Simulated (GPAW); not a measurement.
**Collinear magnetic orders of NiS with GPAW**

A self-consistent run ends on one state, which hangs on the start. Several orders of NiS are started in GPAW and their energies compared.

Program: GPAW 26.7.0. Level of theory: PBE with U = 6 eV on Ni d; plane waves with GPAW's PAW setups, scalar-relativistic. Results are calculated unless marked as measured.

## (1) Set-up

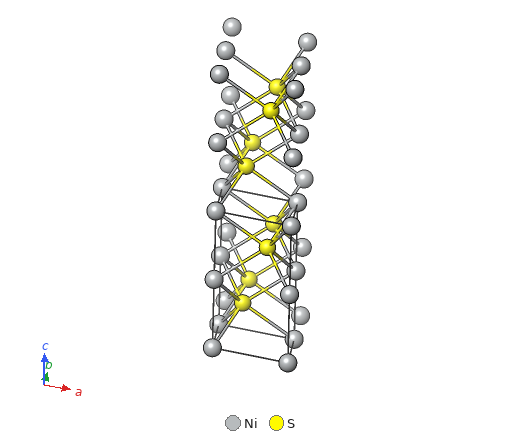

The starting structure, seen slightly off an axis (nickel light grey, sulfur yellow). 1×2×2 cells are drawn. Bonds to atoms that aren't drawn are left out. Some periodic images of atoms are drawn too.

Structure file:

```cif
data_structure
_symmetry_space_group_name_H-M 'P6_3/mmc'
_symmetry_Int_Tables_number 194
_cell_length_a 3.4300
_cell_length_b 3.4300
_cell_length_c 5.3400
_cell_angle_alpha 90.000
_cell_angle_beta 90.000
_cell_angle_gamma 120.000
_cell_volume 54.41
loop_
_atom_site_label
_atom_site_type_symbol
_atom_site_symmetry_multiplicity
_atom_site_Wyckoff_symbol
_atom_site_fract_x
_atom_site_fract_y
_atom_site_fract_z
_atom_site_occupancy
Ni1 Ni 2 a 0.00000 0.00000 0.00000 1
S1 S 2 c 0.33333 0.66667 0.25000 1
```

## (2) Order 1, typed as ferro ++

Parallel moments need no larger cell; this start tests for a ferromagnetic state only. A Hubbard term is added for the open shell, at a value in common use.

File order1.py:

```python
import json
import numpy as np
from ase import Atoms
from ase.parallel import paropen, parprint
from gpaw import GPAW

atoms = Atoms(['Ni', 'Ni', 'S', 'S'],
    cell=[[3.43, 0.0, 0.0],
         [-1.715, 2.97046714, 0.0],
         [0.0, 0.0, 5.34]],
    scaled_positions=[[0.0, 0.0, 0.0],
         [0.0, 0.0, 0.5],
         [0.33333333, 0.66666667, 0.25],
         [0.66666667, 0.33333333, 0.75]],
    pbc=True,
    magmoms=[2.0, 2.0, 0.0, 0.0])
atoms.calc = GPAW(mode={'name': 'pw', 'ecut': 550},
    xc='PBE',
    kpts={'size': (8, 8, 4), 'gamma': True},
    occupations={'name': 'fermi-dirac', 'width': 0.05},
    convergence={'density': 1e-05, 'energy': 1e-05},
    maxiter=200,
    setups={'Ni': ':d,6.0'},
    symmetry={'tolerance': 1e-4},
    txt='order1.txt')
e = atoms.get_potential_energy(force_consistent=True)
res = {'free_energy': e, 'energy_sigma0': atoms.get_potential_energy(), 'fermi_energy': atoms.calc.get_fermi_level()}
res['moments'] = atoms.get_magnetic_moments().tolist()
res['total'] = atoms.get_magnetic_moment()
parprint('site moments (muB):', np.round(res['moments'], 3))
parprint(f"total moment: {res['total']:.3f} muB")
parprint(f'free energy: {e:.6f} eV')
atoms.calc.write('order1.gpw')
with paropen('results.json', 'w') as f:
    json.dump(res, f)
```

Started as:

```sh
$ OMP_NUM_THREADS=1 mpirun -n 4 gpaw python order1.py > order1.log
```

The program printed:

```text
site moments (muB): [1.669 1.669 0.205 0.205]
total moment: 4.000 muB
free energy: -19.269881 eV

--- order1.txt ---
Input parameters:
  mode=PW(ecut=550),
  convergence={'density': 1e-05, 'energy': 1e-05},
  kpts=MonkhorstPack(size=(8, 8, 4), gamma=True),
  maxiter=200,
  occupations=Occupations(name='fermi-dirac', width=0.05),
  setups={'Ni': ':d,6.0'},
  symmetry=Symmetry(tolerance=0.0001),
  xc=XC(name='PBE')

Diagonalizing LCAO Hamiltonian
Converting LCAO to pw mode

            S

       NiS

       Ni

Atoms  # Å, Bohr magnetons
|   | symbol |         x |        y |        z |    initial magnetic moments |
|---|--------|-----------|----------|----------|-----------------------------|
| 0 |     Ni |  0.000000 | 0.000000 | 0.000000 | ( 0.0000,  0.0000,  2.0000) |
| 1 |     Ni |  0.000000 | 0.000000 | 2.670000 | ( 0.0000,  0.0000,  2.0000) |
| 2 |      S | -0.000000 | 1.980311 | 1.335000 | ( 0.0000,  0.0000,  0.0000) |
| 3 |      S |  1.715000 | 0.990156 | 4.005000 | ( 0.0000,  0.0000,  0.0000) |

Unit cell  # Å
| periodic |         x |        y |        z |  lengths |     angles |
|----------|-----------|----------|----------|----------|------------|
|      yes |  3.430000 | 0.000000 | 0.000000 | 3.430000 |  90.000000 |
|      yes | -1.715000 | 2.970467 | 0.000000 | 3.430000 |  90.000000 |
|      yes |  0.000000 | 0.000000 | 5.340000 | 5.340000 | 120.000000 |

Number of symmetries: 12

BZ-sampling:
  Number of BZ points: 256
  Number of IBZ points: 35

  Monkhorst-Pack size: [8, 8, 4]
  Monkhorst-Pack shift: [0.0625, 0.0625, 0.125]

K-points  # in reciprocal-cell coordinates
|     |                                coordinates |     weight |
|-----|--------------------------------------------|------------|
|   0 | (  0.00000000,   0.00000000,   0.00000000) | 0.00390625 |
|   1 | (  0.00000000,   0.00000000,   0.25000000) | 0.00781250 |
|   2 | (  0.00000000,   0.00000000,   0.50000000) | 0.00390625 |
|   3 | (  0.12500000,   0.00000000,  -0.25000000) | 0.02343750 |
|   4 | (  0.12500000,   0.00000000,   0.00000000) | 0.02343750 |
|   5 | (  0.12500000,   0.00000000,   0.25000000) | 0.02343750 |
|   6 | (  0.12500000,   0.00000000,   0.50000000) | 0.02343750 |
|   7 | (  0.25000000,  -0.12500000,   0.00000000) | 0.02343750 |
|   8 | (  0.25000000,  -0.12500000,   0.25000000) | 0.04687500 |
|   9 | (  0.25000000,  -0.12500000,   0.50000000) | 0.02343750 |
| ... |                                            |            |
|  34 | (  0.50000000,   0.50000000,   0.50000000) | 0.01171875 |

Plane wave coefficients: 1641
Cutoff: 550.0 eV

Spin-components: 2 (collinear spins)
Bands:           32
Projectors:      22
Spin-degeneracy: 1
Datatype:        complex128

Parallelization:
  kpt:    4
  domain: 1
  band:   1

Density:
  Valence electrons: 44.0
  Components: 2
  Grid points: [20 20 30]
  Charge: 0.0  # |e|

Potential:
  Grid points: [20 20 30]

species:
  Ni:
    name:    Nickel
    Z:       28.0
    valence: 16
    core:    12
    charge:  0.0  # [|e|]
    Hubbard: {U: 6.0,  # eV
              l: 2,
              scale: True}
    compensation charges:
      type: gauss
      rc: 0.36  # [Å]
      lmax: 2
    cutoffs:
      filter: 2.14  # [Å]
      core: 1.98  # [Å]
    projectors
    | kind |    occ | energy [eV] | rcut [Å] |
    |------|--------|-------------|----------|
    |   4s |  2.000 |      -5.642 |    1.164 |
    |   3p |  6.000 |     -71.394 |    1.207 |
    |   4p |  0.000 |      -1.226 |    1.207 |
    |   3d |  8.000 |      -8.875 |    1.138 |
    |    s |        |      21.570 |    1.164 |
    |    d |        |      18.337 |    1.138 |

    Using partial waves for Ni as LCAO basis

  S:
    name:    Sulfur
    Z:       16.0
    valence: 6
    core:    10
    charge:  0.0  # [|e|]
    compensation charges:
      type: gauss
      rc: 0.24  # [Å]
      lmax: 2
    cutoffs:
      filter: 1.77  # [Å]
      core: 1.66  # [Å]
    projectors
    | kind |    occ | energy [eV] | rcut [Å] |
    |------|--------|-------------|----------|
    |   3s |  2.000 |     -17.254 |    0.974 |
    |   3p |  4.000 |      -7.008 |    0.979 |
    |    s |        |       9.957 |    0.974 |
    |    p |        |      20.203 |    0.979 |
    |    d |        |       0.000 |    0.900 |

    Using partial waves for S as LCAO basis

Reference energy: -104451.236690  # eV

eigensolver:
  PPCG
  Converge bands: occupied
  niter=2

density mixing:
  MSR1-Mixer
  Pratt-step length: 0.05
  Maximum mixing coefficient: 0.75
  Old densities: 10
  SVD Regularization: 0.005
  Good broyden scale: 1.0
  Trust region scale: 1.0
  Backstep threshold: 4.0
  History deletion threshold: 6.0
  Fourier metric: weight=20.0, sigma=0.015

occupation numbers:
  Fermi-Dirac:
    width: 0.0500  # eV

poisson solver:
  ecut: 4400.0  # eV

xc functional:
  name: PBE with 2 nearest neighbor stencil

convergence criteria:
- Maximum integral of absolute [dens]ity change: 1e-05 electrons / valence electron
- Maximum [total energy] change in last 3 cyles: 1e-05 eV / valence electron
- Maximum integral of absolute [eigenst]ate change: 4e-08 eV^2 / valence electron
maximum number of iterations: 200

SCF iterations
|iter     |      energy | eigst |  dens |  magmom |
|---------|-------------|-------|-------|---------|
|iter:   1|       0s |  -17.190740 | +0.36 |       |  +4.0020|
|iter:   2|       1s |  -16.250853 | -1.01 | -0.84 |  +3.8753|
|iter:   3|       1s |  -16.370831 | -1.80 | -0.97 |  +3.5228|
|iter:   4|       2s |  -17.163365 | -2.10 | -1.29 |  +3.3295|
|iter:   5|       3s |  -18.517865 | -2.00 | -1.45 |  +3.0386|
|iter:   6|       4s |  -19.002194 | -2.29 | -1.54 |  +3.3387|
|iter:   7|       5s |  -19.140146 | -2.03 | -1.54 |  +3.7826|
|iter:   8|       6s |  -19.272955 | -2.18 | -2.04 |  +4.2046|
|iter:   9|       6s |  -19.255995 | -2.69 | -2.06 |  +3.9180|
|iter:  10|       7s |  -19.269915 | -3.13 | -2.28 |  +4.0156|
|iter:  11|       8s |  -19.269869 | -5.01 | -2.77 |  +3.9862|
|iter:  12|       9s |  -19.269857c| -5.07 | -3.11 |  +3.9953|
|iter:  13|      10s |  -19.269849c| -6.17 | -3.71 |  +3.9967|
|iter:  14|      10s |  -19.269851c| -7.55c| -4.01 |  +3.9990|
|iter:  15|      11s |  -19.269851c| -7.06 | -4.26 |  +3.9998|
|iter:  16|      12s |  -19.269851c| -8.12c| -5.09c|  +3.9999|

Converged in 16 steps
Energy contributions relative to reference atoms: (reference = -104451.236690)

Energy contributions:
  Kinetic:          75.721023
  Coulomb:         -61.297583
  Zero:              0.118658
  External:          0.000000
  Xc:              -33.811921
  Entropy:          -0.000059
  Spinorbit:         0.000000
  ----------------------------
  Free energy:     -19.269881
  Extrapolated:    -19.269851

dipole moment: (-6.949839, -12.037474, -10.819863)  # |e|*Ang

Total magnetic moment: (0.000000, 0.000000, 3.999931)

Local magnetic moments
|        x |        y |        z |
|----------|----------|----------|
| 0.000000 | 0.000000 | 1.668674 |  # Ni   0
| 0.000000 | 0.000000 | 1.668681 |  # Ni   1
| 0.000000 | 0.000000 | 0.205185 |  # S    2
| 0.000000 | 0.000000 | 0.205185 |  # S    3

Fermi level: 9.009
Eigenvalues  # (at kpt = [0.000, 0.000, 0.000])
| band index |      eig [eV] | occ [0-1] |      eig [eV] | occ [0-1] |
|------------|---------------|-----------|---------------|-----------|
|          0 |       -56.910 |     1.000 |       -54.893 |     1.000 |
|        ... |               |           |               |           |
|         14 |         2.321 |     1.000 |         5.402 |     1.000 |
|         15 |         2.322 |     1.000 |         5.542 |     1.000 |
|         16 |         2.808 |     1.000 |         5.547 |     1.000 |
|         17 |         2.809 |     1.000 |         7.674 |     1.000 |
|         18 |         4.399 |     1.000 |         7.674 |     1.000 |
|         19 |         7.357 |     1.000 |         8.378 |     1.000 |
|         20 |         7.357 |     1.000 |         9.306 |     0.003 |
|         21 |         8.048 |     1.000 |         9.315 |     0.002 |
|         22 |         8.508 |     1.000 |        11.897 |     0.000 |
|         23 |         8.509 |     1.000 |        11.897 |     0.000 |
|         24 |        12.288 |     0.000 |        12.483 |     0.000 |
|         25 |        12.797 |     0.000 |        13.179 |     0.000 |
|         26 |        15.289 |     0.000 |        15.580 |     0.000 |
|         27 |        15.289 |     0.000 |        15.580 |     0.000 |
|         28 |        18.093 |     0.000 |        18.410 |     0.000 |
|         29 |        18.555 |     0.000 |        19.390 |     0.000 |
|        ... |               |           |               |           |
|         31 |        19.003 |     0.000 |        19.473 |     0.000 |

Gap: 0.608 eV
Transition (v -> c):
  (s=0, k=32, n=23, [0.50, 0.50, 0.00]) -> (s=1, k=0, n=20, [0.00, 0.00, 0.00])
Direct/indirect transitions are different
Direct gap: 0.773 eV
Transition at: (s=0->1, k=4, n=23, [0.12, 0.00, 0.00])
```

Elapsed: 17 s, on 4 MPI ranks of Intel Xeon 6975P-C (Granite Rapids), shared host; peak memory 0.82 GiB.

Spin moment in the augmentation sphere by atom:

| atom | spin moment in the augmentation sphere (μB) |
| --- | --- |
| Ni1 | 1.67 |
| Ni2 | 1.67 |
| S3 | 0.21 |
| S4 | 0.21 |

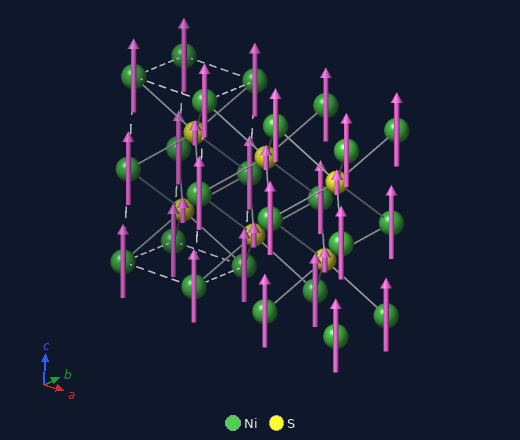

Spin moment in the augmentation sphere as arrows, the longest 1.67 μB. Up and down stand for the sign. Arrows give size and sign along the axis of quantisation, drawn up and down the page. Each arrow also spans its atom, so small moments look longer than they are. Bonds to atoms that aren't drawn are left out. 3×1×1 cells are drawn. Some periodic images of atoms are drawn too.

Numbers from this step:

```
magnetization : 4.000 μB
final state   : ferromagnetic
```

After 16 cycles the largest moment stands at 1.67 μB.

[end of part 1 of 3]

[Logs and program files are shortened in this print: banners, set-up blocks, solver, clock and traceback lines can be left out without a mark of their own.]

[Logs are printed without paths, hosts, clocks, repeated set-up lines and the standing remarks that a program may print on its own settings, such as how far it seeks lower states.]

[Hosts, paths, dates, database ids (printed as entryN), source tags and the programs' standing remarks are cut or masked in the printed files.]

[Where a cell is said to come from a database of computed structures, the database is the Materials Project.]
